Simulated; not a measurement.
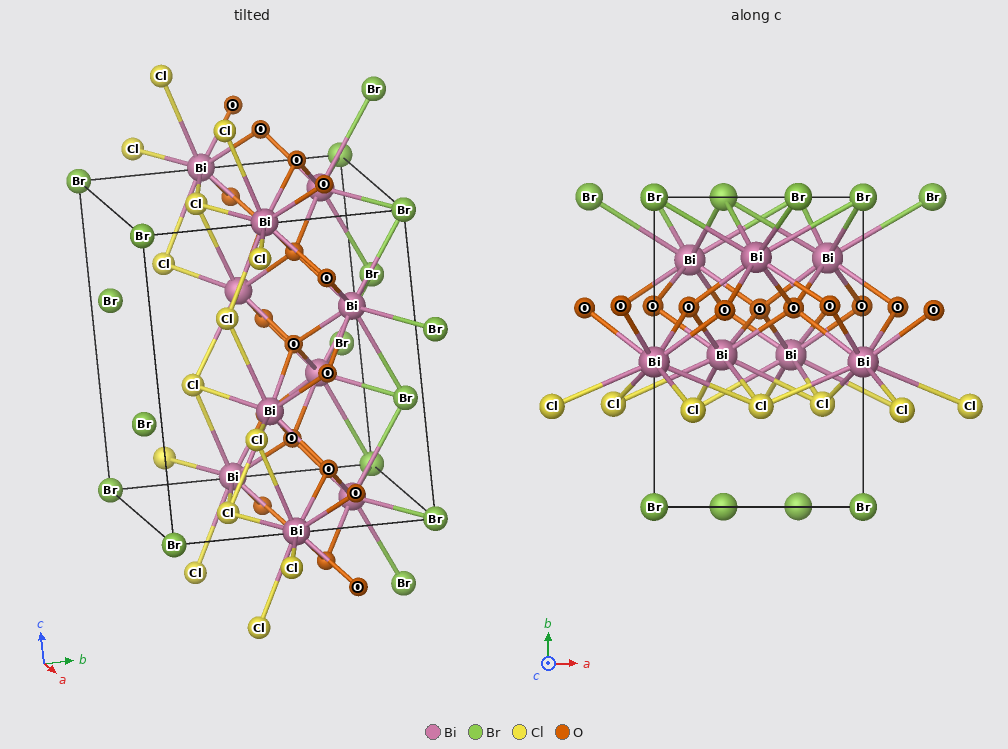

Drawn in the ball-and-stick manner and seen slightly off an axis and along the c axis. The outline marks the unit cell. Some neighbours outside the box are added.

Caption:

Formula: Bi₂BrClO₂. Its symmetry is the lowest possible, P1. Atoms per cell: 18 (6 Bi, 3 Br, 3 Cl, 6 O).

Origin of the cell: a structure listed in the Materials Project. The cell was then strained or its atoms displaced on purpose. An electronic-structure calculation with the program was run on it.

At this level of theory the cell isn't at rest (forces up to 1.0 eV/Å), so its distances can differ from those at equilibrium, the more so the softer the solid.
